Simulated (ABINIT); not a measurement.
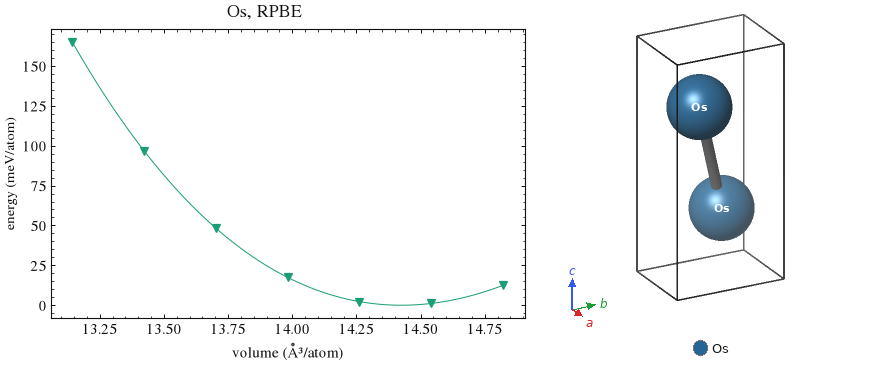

The figure shows the energy against volume for Os, space group P6_3/mmc (No. 194). The conventional cell is drawn beside the plot.

The given structure:
```
CELL_PARAMETERS angstrom
2.73410 0.00000 0.00000
-1.36705 2.36780 0.00000
0.00000 0.00000 4.31970
ATOMIC_POSITIONS crystal
Os 0.66667 0.33333 0.75000
Os 0.33333 0.66667 0.25000
```

How it was computed, with ABINIT 10.8.3: plane-wave DFT, no spin polarisation; energies at scaled volumes of the given cell, shape and fractions fixed, counted from the fit's minimum, third-order Birch-Murnaghan fit. Level: RPBE.

k mesh 11×11×6; occupations Fermi–Dirac; smearing width 0.05 eV; potentials JTH PAW PBE v2.0; wave cutoff 408.2 eV; program settings ecut fine grid 816.342 eV.

From this curve and the settings, what does the calculation give for the pressure at the same points?

The pressure falls from 44.98 GPa at volume 13.14 Å³/atom to −9.91 GPa at 14.82 Å³/atom, and changes sign near 14.42 Å³/atom.

```
volume (Å³/atom)  pressure (GPa)
           13.14           44.98
           13.42           33.05
           13.70           22.39
           13.98           12.87
           14.26            4.39
           14.54           -3.17
           14.82           -9.91
```

Limits of the calculation: pressures at fixed basis lie under the slope of the energies; shape and atomic fractions are frozen while scaling, which makes layered, chain and framework solids too stiff.

Timing: the RPBE equation of state behind this (2 atoms in its input) took 51 s of wall time on one thread of Arm Neoverse V2. Command: `abinit run.abi > log 2>&1`. The host was shared with other jobs, which can slow a run.
